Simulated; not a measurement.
## Run report: C2H8OSn, single-point calculation

- system: C2H8OSn, SMILES C[CH](O)[SnH3]
- method: RKS B2PLYP (frozen core)/def2-TZVPP

The geometry comes from this level: PBE0-D4/def2-TZVP.

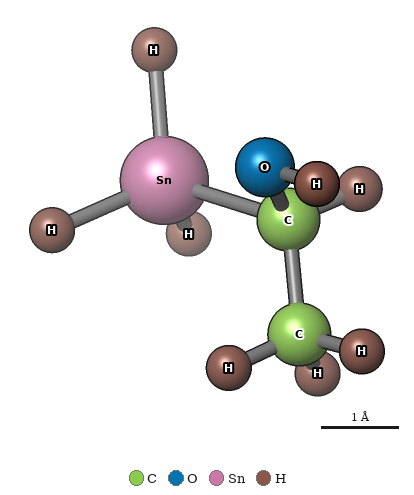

The input geometry (ball-and-stick view, seen at a tilt). Sticks mark near contacts.

Key numbers

| quantity | value |
| --- | --- |
| outcome | converged |
| total energy | −10074.4935 eV |
| mean-field energy | −10066.2403 eV |
| SCF solution under orbital rotations | stable |
| hardware | 4 threads of Arm Neoverse V2, 23 GiB of memory available, shared host |
| wall time | 4.6 s (CPU time 17 s) |
| peak memory | 0.73 GiB |

Input
```yaml
crystal:
  periodic: [false, false, false]
  atoms:
    - {symbol: C, position_ang: [-0.990944, 1.037495, 0.197208]}
    - {symbol: C, position_ang: [-0.189503, -0.194844, 0.557667]}
    - {symbol: O, position_ang: [0.774321, 0.068216, 1.565349]}
    - {symbol: Sn, position_ang: [0.944976, -0.974773, -1.118709]}
    - {symbol: H, position_ang: [-1.729380, 0.816113, -0.578124]}
    - {symbol: H, position_ang: [-1.538546, 1.414298, 1.071022]}
    - {symbol: H, position_ang: [-0.344190, 1.842045, -0.161601]}
    - {symbol: H, position_ang: [-0.872177, -0.992445, 0.882021]}
    - {symbol: H, position_ang: [0.323127, 0.444549, 2.328625]}
    - {symbol: H, position_ang: [1.985849, 0.248624, -1.698844]}
    - {symbol: H, position_ang: [-0.136697, -1.424940, -2.368301]}
    - {symbol: H, position_ang: [1.850164, -2.339539, -0.642414]}
basis:
  gaussian: {orbitals: def2-TZVPP}
hamiltonian: {xc: {name: B2PLYP}}
```

Launch command:
```bash
dft run in.yaml --threads 4 --pin off --events-out ev --progress --plain --max-ram 10444MiB
```

Log
```
Functional definition: B2PLYP
  name "B2PLYP"
  cite "Grimme, J. Chem. Phys. 124, 034108 (2006) doi:10.1063/1.2148954"
  cite "Becke, Phys. Rev. A 38, 3098 (1988) doi:10.1103/PhysRevA.38.3098"
  cite "Lee, Yang & Parr, Phys. Rev. B 37, 785 (1988) doi:10.1103/PhysRevB.37.785"
  parameter a = 0.53
  parameter c = 0.27
  exchange = (1 - a)*b88_x + a*exact_x
  correlation = (1 - c)*lyp_c + c*(mp2_os + mp2_ss)
1660 factors; integrals over basis functions are off by at most 9.0e-4 eV
mean field evaluation 1: about -10060.8658 eV, gradient 5.0e1 eV
mean field evaluation 2: about -10060.9822 eV, gradient 5.0e1 eV
mean field evaluation 4: about -10066.1865 eV, gradient 5.0e0 eV
mean field evaluation 8: about -10066.2397 eV, gradient 4.5e-1 eV
mean field evaluation 16: about -10066.2401 eV, gradient 8.8e-5 eV
mean field -10066.24009600 eV, -369.9275003854 hartree, gradient 9.9e-6 eV, S^2 0.000000; 0 other end points of the search recorded, 0 dependent functions left out
7 core orbitals not correlated: weight in the atoms' cores, before any rotation towards them, 1.000 or more for the frozen orbitals, at most 0.000 for the correlated occupied ones
reference -10066.24029630 eV, -369.9275077462 hartree; 18, 18 occupied and 230, 230 virtual orbitals, 1660 factors
second order -30.56750984 eV of doubles, -0.00000000 eV of singles
Total energy: -10074.49352395 eV, -370.2308082684 hartree
```
